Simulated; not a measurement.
**Run report: Al$_{2}$Cl$_{4}$F$_{2}$, single-point calculation**

- system: Al$_{2}$Cl$_{4}$F$_{2}$
- method: RKS PBE0-D4/def2-TZVPP

The geometry comes from this level: PBE0-D4/def2-TZVP.

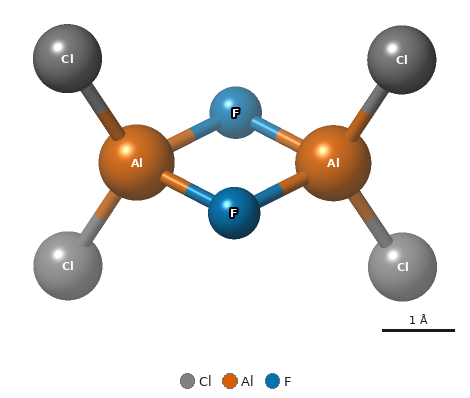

Fig. 1: The structure (ball-and-stick view, seen at a tilt). Sticks mark near contacts. Bond lengths as drawn: Al–Cl 2.07 Å and Al–F 1.81 Å.

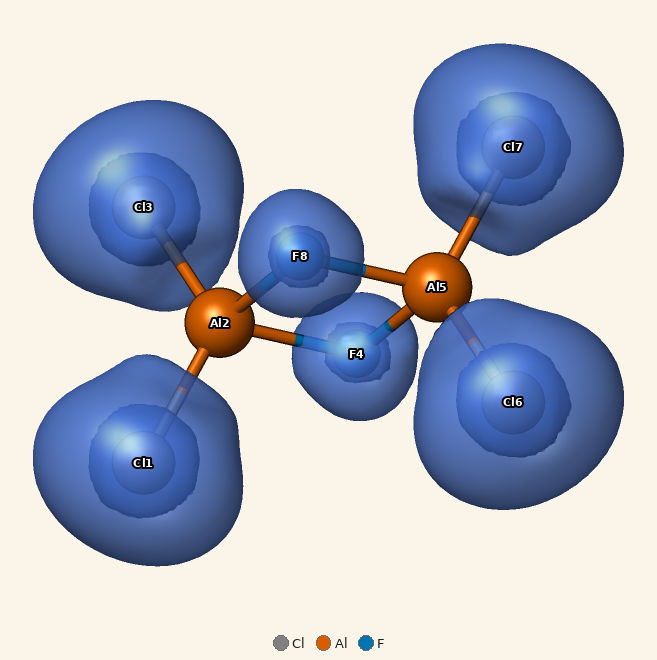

Fig. 2: Isosurface of the ELF at 0.75 (blue), seen at a tilt. Core shells and regions of very low density are left out. Values along some short contacts: Al–F (1.81 Å): the ELF peaks at about 0.85 in the valence shell of F, 0.6 Å from its nucleus, and is about 0.40 at the midpoint. Al–Cl (2.07 Å): the ELF peaks at about 0.85 in the valence shell of Cl, 0.9 Å from its nucleus, and is about 0.80 at the midpoint.

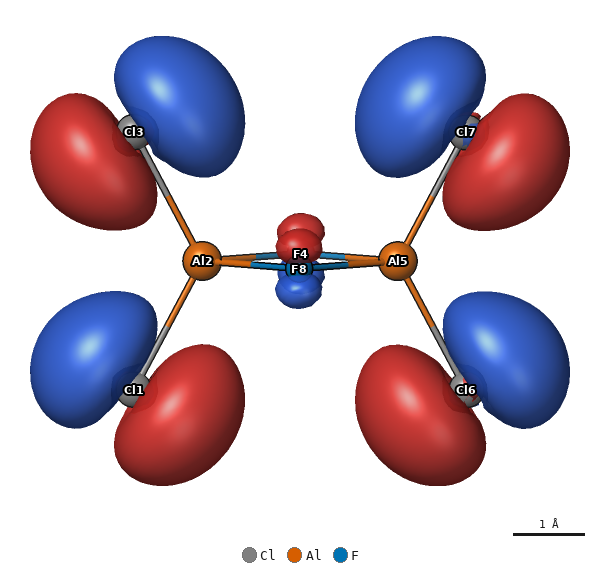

Fig. 3: The HOMO−1 at ±0.08 Å⁻³ᐟ² (blue and red are the two phases), seen at a tilt. Its energy is −9.69 eV.

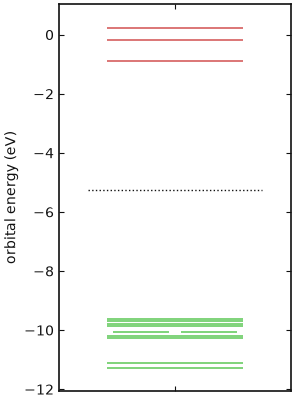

Fig. 4: Orbital energies near the frontier; the dotted line parts filled from empty levels, and levels within 0.02 eV of each other stand side by side. Highest filled −9.62 eV, lowest empty −0.90 eV, 8.72 eV apart.

These pictures come from the run below.

**Input file**
```yaml
crystal:
  periodic: [false, false, false]
  atoms:
    - {symbol: Cl, position_ang: [-0.879654, -2.300980, 1.667430]}
    - {symbol: Al, position_ang: [0.363236, -1.279100, 0.371672]}
    - {symbol: Cl, position_ang: [2.116507, -2.049389, -0.403424]}
    - {symbol: F, position_ang: [0.590867, 0.431967, 0.908402]}
    - {symbol: Al, position_ang: [-0.363447, 1.279092, -0.371513]}
    - {symbol: Cl, position_ang: [-2.116264, 2.051328, 0.402616]}
    - {symbol: Cl, position_ang: [0.880694, 2.299126, -1.667554]}
    - {symbol: F, position_ang: [-0.591940, -0.432045, -0.907618]}
basis:
  gaussian: {orbitals: def2-TZVPP}
hamiltonian: {xc: pbe0, dispersion: d4}
output: {orbitals: {seedname: orbitals}}
```

Run as:
```bash
dft run in.yaml --threads 4 --pin off --events-out ev --progress --plain --max-ram 11315MiB
```

**Log**
```
Functional definition: PBE0
  name "PBE0"
  cite "Adamo & Barone, J. Chem. Phys. 110, 6158 (1999) doi:10.1063/1.478522"
  cite "Perdew, Burke & Ernzerhof, Phys. Rev. Lett. 77, 3865 (1996) doi:10.1103/PhysRevLett.77.3865"
  parent pbe
  parameter a = 0.25
  parameter kappa = 0.804
  parameter beta = 0.06672455060314922
  exchange = (1 - a)*pbe_x(kappa = kappa, mu = beta*pi^2/3) + a*exact_x
  correlation = pbe_c(beta = beta)
2212 factors; their error is unknown
mean field evaluation 1: about -68705.3048 eV, gradient 4.6e1 eV
mean field evaluation 2: about -68703.7426 eV, gradient 6.0e1 eV
mean field evaluation 4: about -68708.4420 eV, gradient 1.1e0 eV
mean field evaluation 8: about -68708.4434 eV, gradient 6.9e-3 eV
mean field -68708.61064965 eV, -2524.9948690057 hartree, gradient 5.3e-5 eV, S^2 0.000000; 0 other end points of the search recorded, 0 dependent functions left out
reference -68708.61068684 eV, -2524.9948703722 hartree; 56, 56 occupied and 258, 258 virtual orbitals, 2212 factors
Total energy: -68708.92116926 eV, -2525.0062803907 hartree
```

**Results in brief**

- outcome: converged
- total energy: −68708.9212 eV
- mean-field energy: −68708.6107 eV
- dispersion energy: −0.3105 eV
- SCF solution under orbital rotations: stable
- HOMO: −9.62 eV
- LUMO: −0.90 eV
- hardware: 4 threads of Intel Xeon @ 2.50GHz, 15 GiB of memory available, shared host
- wall time: 8 s (CPU time 29 s)
- peak memory: 1.8 GiB
